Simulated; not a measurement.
# Pb: element swaps in one structure

What happens to the structure of Pb under Pb → Sr; Pb → C? Each swap replaces an element on all its sites; cell and atoms are relaxed again.

Program: an electronic-structure code. Level of theory: DFT PBE+D3(BJ), scalar-relativistic, plane waves, PAW. These are calculated values, not measurements.

2 further runs of the same task are left out: 2 set aside as unsound or not needed.

**1. Starting point**

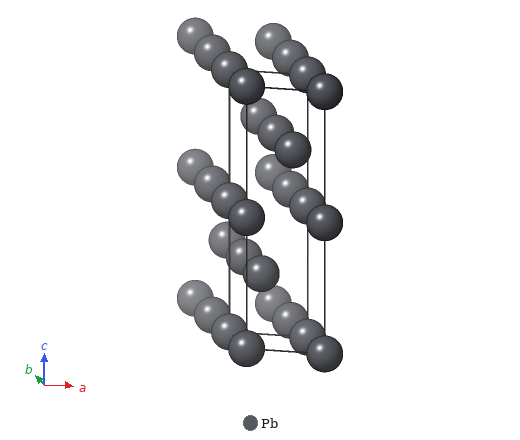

The starting structure, seen slightly off an axis (lead dark grey). 1×3×1 cells are drawn. Atoms on the faces are drawn again on the opposite ones.

Structure file:

```xyz
4
Lattice="3.5036 0.0000 0.0000 -1.7518 3.0342 0.0000 0.0000 0.0000 11.4419" Properties=species:S:1:pos:R:3 pbc="T T T"
Pb    0.0000    0.0000    0.0000
Pb    0.0000    2.0228    2.8605
Pb    0.0000    0.0000    5.7210
Pb    1.7518    1.0114    8.5815
```

It goes back to an entry of the Materials Project, which need not be the stable form.

This cell was relaxed beforehand with the same method: volume 30.41 Å³/atom, gap on the mesh none (metal).

**2. The substitution Pb → Sr**

The start of Sr: fractional positions of relaxed Pb, cell scaled by 1.223, a guess from tabulated radii.

**3. A first look at the start (Sr)**

File input.yaml:

```yaml
crystal:
  lattice:
    - [4.2860380931, 0.0, 0.0]
    - [-2.1430190465, 3.7118178703, 0.0]
    - [0.0, 0.0, 13.9972001958]
  atoms:
    - { symbol: Sr, position: [0.0, 0.0, 0.0] }
    - { symbol: Sr, position: [0.3333333333, 0.6666666667, 0.25] }
    - { symbol: Sr, position: [0.0, 0.0, 0.5] }
    - { symbol: Sr, position: [0.6666666667, 0.3333333333, 0.75] }
basis:
  ecutwfc: 420
kpoints:
  mp_grid: { grid: [6, 6, 2] }
hamiltonian:
  xc: pbe
  dispersion: d3bj
scf:
  occupations: { method: gaussian, width: 0.1 }
output:
  forces: true
  stress: true
  eigenvalues: true
```

On the command line:

```bash
$ dft run input.yaml --threads 1 --pin off --max-ram 2560MiB --backend cpu --events-out ev --progress --plain --runs-dir out
```

The program printed, cut to the lines that bear on the results:

```text
[...]
SCF converged after 6 iterations
Free energy (F): -14177.612256 eV
[...]
E sigma→0 (E₀):  -14177.591016 eV
Entropy (-TS):   -0.042480 eV (-10.620 meV/atom)
Fermi energy:    4.998909 eV
[...]
--- Forces (eV/Å), atoms counted from 1 ---
  atom   1  Sr     0.00000000     0.00000000     0.00000000
  atom   2  Sr     0.00000000    -0.00000000     0.00000000
  atom   3  Sr     0.00000000    -0.00000000    -0.00000000
  atom   4  Sr    -0.00000000     0.00000000    -0.00000000
[...]
--- Stress (GPa, compression-positive) ---
       -0.650778      -0.000000       0.000000
       -0.000000      -0.650778      -0.000000
        0.000000      -0.000000      -0.612163
  P = ⅓ Tr σ = -0.6379 GPa (-6.379 kbar)
--- Band table (eV; the first three rows and the last of 14) ---
  k-point 0: bands = ["-31.6169", "-31.6122", "-31.6078", "-31.6031", "-13.6950", "-13.6055", "-13.5992", "-13.5353", "-13.5353", "-13.5238", "-13.5238", "-13.5208", "-13.5208", "-13.5092", "-13.5092", "-13.5070", "1.3592", "2.2900", "2.2915", "3.8721", "5.0313", "6.2442", "6.2664", "7.1914"]
[...]
```

It took 3.5 s on 1 thread of Arm Neoverse V1, shared host; peak memory 0.39 GiB.

The probe gives pressure -0.6 GPa, largest force 0.00 eV/Å, gap on this mesh none (metal). The gap decides the next run's mesh: 12×12×4 points.

**4. The relaxation (Sr)**

Changes to input.yaml since step 3:

```diff
@@ -13,3 +13,3 @@
 kpoints:
-  mp_grid: { grid: [6, 6, 2] }
+  mp_grid: { grid: [12, 12, 4] }
 hamiltonian:
@@ -23 +23,10 @@
   eigenvalues: true
+  write_density: true
+  write_potential: true
+  elf: true
+  volumetric_format: npy
+relax:
+  adjacent_minimum: "off"
+  f_tol: 0.01
+  max_steps: 60
+  cell: { stress_tol: 0.1 }
```

On the command line:

```bash
$ dft run input.yaml --threads 1 --pin off --max-ram 2560MiB --backend cpu --events-out ev --progress --plain --runs-dir out
```

The program printed, cut to the lines that bear on the results:

```text
Warning: RAYON_NUM_THREADS=1 ignored (pool sized by the plan → 1); use --threads N
[...]
Pseudopotentials: kind: paw
Pseudopotential: Sr, paw, valence charge 10, recommended cutoff 420 eV (normal), Sr.paw
Functional definition: PBE
[...]
Crystal: 4 atoms, lattice volume = 222.681 Å³
Basis set: ecut = 420 eV, 4349 PW (Γ), exchange–correlation on 60×60×192 points (8 copies of the dense FFT grid, shifted against one another)
Bands: 24, of which v1, the nominal top of the filled ones, is band 20 counted from 1 (19 counted from 0)
Symmetry: 24 space group operations
Space group: P63/mmc (ITA 194), of the structure as read, at distance tolerance 6.1e-5 Å
k-points: 57 of 576
[...]
SCF iter   1: F=—  HF=-14177.661334 eV  |F-HF|=—  |Δ(HF+E_count)|=         —  Δρ=1.39e-3  dr2=9.66e-3  ethr=1.77e-3  ⟨swp⟩=8.5  Hψ=7089  notcnv=0
[...]
        0.034662       0.000000       0.000000
        0.000000       0.034662       0.000000
        0.000000       0.000000       0.025474
  P = ⅓ Tr σ = 0.0316 GPa (0.316 kbar)
--- Band table (eV; the first three rows and the last of 57) ---
[... band rows left out ...]
[...]
--- Relaxed structure (3 steps of the walk, 3 accepted, 1 SCFs on fresh bases) ---
  F+E_penalty+E_count = -14177.68969838 eV   max|allowed force component| = 2.197e-17 eV/Å   (the final SCF, on the basis selected at the relaxed cell)
  cell:  # Å, volume = 209.0787 Å³
    - [4.191981575020485, -2.8233966061484413e-11, -4.539562200924017e-34]
    - [-2.095990787485791, 3.630362536178159, 6.972306252073747e-35]
    - [-2.668527138216595e-33, -5.930060307147989e-34, 13.738532919059024]
  atoms:
    - { symbol: Sr, position: [-1.326160912656124e-33, -8.647739077347672e-36, 7.726222298949514e-38] }
    - { symbol: Sr, position: [0.33333333333333326, 0.6666666666666669, 0.25] }
    - { symbol: Sr, position: [-1.3468905317840135e-33, 1.7295478123592766e-35, 0.5] }
    - { symbol: Sr, position: [0.6666666666666665, 0.33333333333333337, 0.7500000000000001] }
```

Run time: 62 s. Hardware: 1 thread of Arm Neoverse V1, shared host; peak memory 0.54 GiB.

Relaxation path:

```csv
step,E - E(step 1) (eV/cell),largest force component (eV/Å),pressure (GPa),volume (Å³)
1,0.0000,0.0000,-0.67,222.68
2,-0.0171,0.0000,-0.44,217.83
3,-0.0288,0.0000,0.03,209.08
4,-0.0287,0.0000,0.03,209.08
```

Step 1 is the start. Step 4 repeats the geometry before it on a plane-wave basis chosen anew for that cell, so its energy need not be comparable with the rows above.

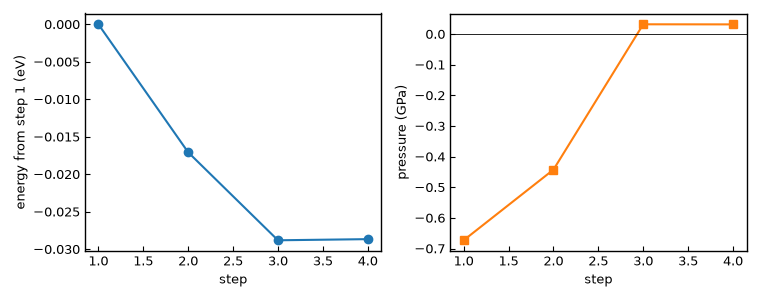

Energy and pressure along the relaxation.

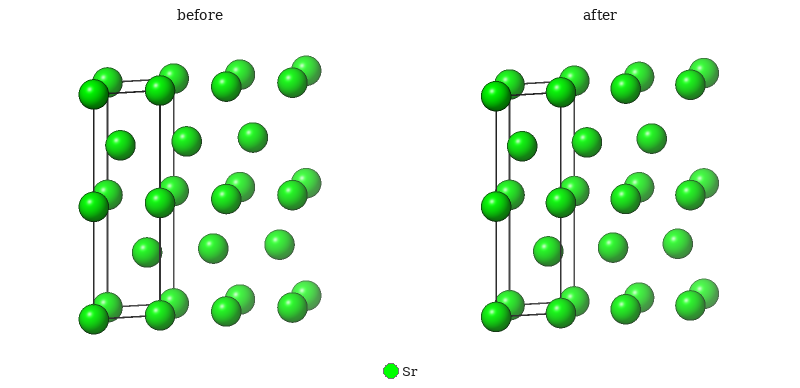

The structure before (left) and after (right) the relaxation, drawn at the same scale.

|  | before | after | change |
| --- | --- | --- | --- |
| a (Å) | 4.286 | 4.192 | -2.2 % |
| b (Å) | 4.286 | 4.192 | -2.2 % |
| c (Å) | 13.997 | 13.739 | -1.8 % |
| volume (Å³/atom) | 55.67 | 52.27 | -6.1 % |
| shortest distance (Å) | 4.286 | 4.192 | -2.2 % |
| space group (0.01 Å) | P6_3/mmc | P6_3/mmc | same |

The run keeps the 24 symmetry operations of the start, so it could not have lowered the symmetry.

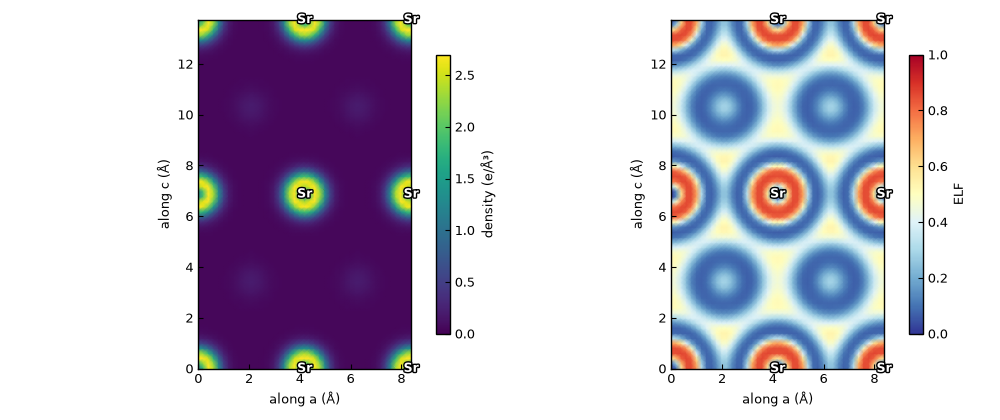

Density (left) and ELF (right) in a lattice plane of the grid's cell (edges 4.19 and 13.74 Å, at 0.000 of the third edge), which holds Sr. Only atoms in the plane are labelled. Both are smooth fields of the valence electrons: close to the nuclei they are not physical.

Outside the cores ELF peaks at 0.65 between the atoms, 2.8 Å from Sr.

**5. Pb → C: the starting cell**

The start of C: fractional positions of relaxed Pb, cell scaled by 0.656, a guess from tabulated radii.

**6. A first look at the start (C)**

File input.yaml:

```yaml
crystal:
  lattice:
    - [2.2991906305, 0.0, 0.0]
    - [-1.1495953152, 1.9911574941, 0.0]
    - [0.0, 0.0, 7.5086200458]
  atoms:
    - { symbol: C, position: [0.0, 0.0, 0.0] }
    - { symbol: C, position: [0.3333333333, 0.6666666667, 0.25] }
    - { symbol: C, position: [0.0, 0.0, 0.5] }
    - { symbol: C, position: [0.6666666667, 0.3333333333, 0.75] }
basis:
  ecutwfc: 420
kpoints:
  mp_grid: { grid: [12, 12, 4] }
hamiltonian:
  xc: pbe
  dispersion: d3bj
scf:
  occupations: { method: gaussian, width: 0.1 }
output:
  forces: true
  stress: true
  eigenvalues: true
```

On the command line:

```bash
$ dft run input.yaml --threads 1 --pin off --max-ram 2560MiB --backend cpu --events-out ev --progress --plain --runs-dir out
```

The program printed, cut to the lines that bear on the results:

```text
[...]
SCF converged after 6 iterations
Free energy (F): -986.201894 eV
[...]
E sigma→0 (E₀):  -986.195492 eV
Entropy (-TS):   -0.012804 eV (-3.201 meV/atom)
Fermi energy:    7.796104 eV
[...]
--- Forces (eV/Å), atoms counted from 1 ---
  atom   1  C      0.00000000     0.00000000    -0.00000000
  atom   2  C     -0.00000000    -0.00000000     0.00000000
  atom   3  C      0.00000000     0.00000000     0.00000000
  atom   4  C      0.00000000     0.00000000     0.00000000
[...]
--- Stress (GPa, compression-positive) ---
       -8.022453       0.000000       0.000000
       -0.000000      -8.022453       0.000000
        0.000000       0.000000      -9.080160
  P = ⅓ Tr σ = -8.3750 GPa (-83.750 kbar)
--- Band table (eV; the first three rows and the last of 57) ---
  k-point 0: bands = ["-8.8281", "-6.6313", "-6.6151", "-1.0457", "0.7957", "9.1745", "9.1812", "13.2671", "13.2671", "13.9000", "13.9000", "13.9628", "13.9628", "14.6715", "14.6715", "14.7073"]
[...]
```

Wall time 1.8 s (1 thread of Arm Neoverse V1, shared host); peak memory 0.28 GiB.

The probe gives pressure -8.4 GPa, largest force 0.00 eV/Å, gap on this mesh none (metal). With stress or forces this large, a rough relaxation on a coarse mesh goes ahead of the careful one.

(Continued in part 2 of 2.)
